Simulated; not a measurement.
```yaml
crystal:
  lattice:
    - [4.45366, 0.00000, 0.00000]
    - [0.00000, 0.00000, -4.45366]
    - [0.00000, 4.45366, 0.00000]
  atoms:
    - { symbol: Al, position: [0.50000, 0.50000, 0.00000] }
    - { symbol: Al, position: [0.00000, 0.50000, 0.50000] }
    - { symbol: Al, position: [0.00000, 0.00000, 0.00000] }
    - { symbol: Al, position: [0.50000, 0.00000, 0.50000] }
    - { symbol: N, position: [0.25000, 0.75000, 0.25000] }
    - { symbol: N, position: [0.75000, 0.75000, 0.75000] }
    - { symbol: N, position: [0.75000, 0.25000, 0.25000] }
    - { symbol: N, position: [0.25000, 0.25000, 0.75000] }
```

Space group F-43m; a structure from a database of computed crystals, not necessarily the ambient phase; computed pressure about −6 GPa in this cell.

Method: Kohn-Sham DFT of a periodic cell, PBE, built-in PAW large core.

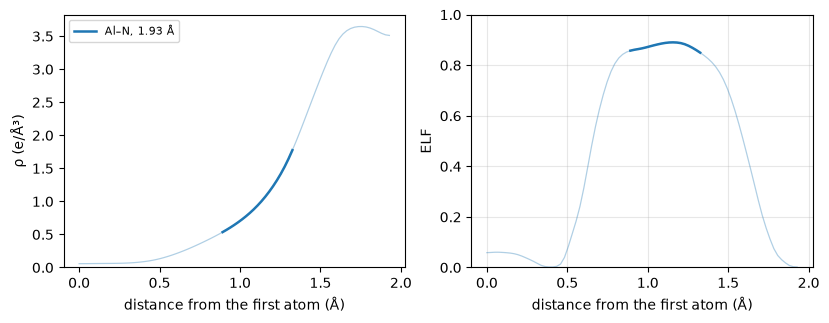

AlN. Valence pseudo-density and electron localisation function along straight lines between neighbouring atoms. Thin, pale parts lie inside the atomic spheres.

The density is the valence pseudo-density of a PAW calculation; it isn't the true density close to the nuclei.

> What can be read from the curves?

Al–N (1.93 Å): ρ is about 0.64 e/Å³ halfway; the ELF peaks at about 0.90 between the atoms: a polar covalent bond.

The PBE single point behind this (2 atoms in its input) took 0.68 s (wall time) on 2 threads of Intel Xeon at 2.6 GHz (Ice Lake), with a peak memory of 0.34 GiB. Launch command: `dft run input.yaml --threads 2 --pin off --max-ram 5120MiB --backend cpu --events-out ev --progress --plain --runs-dir out`. The host was shared, and the program was a development build.
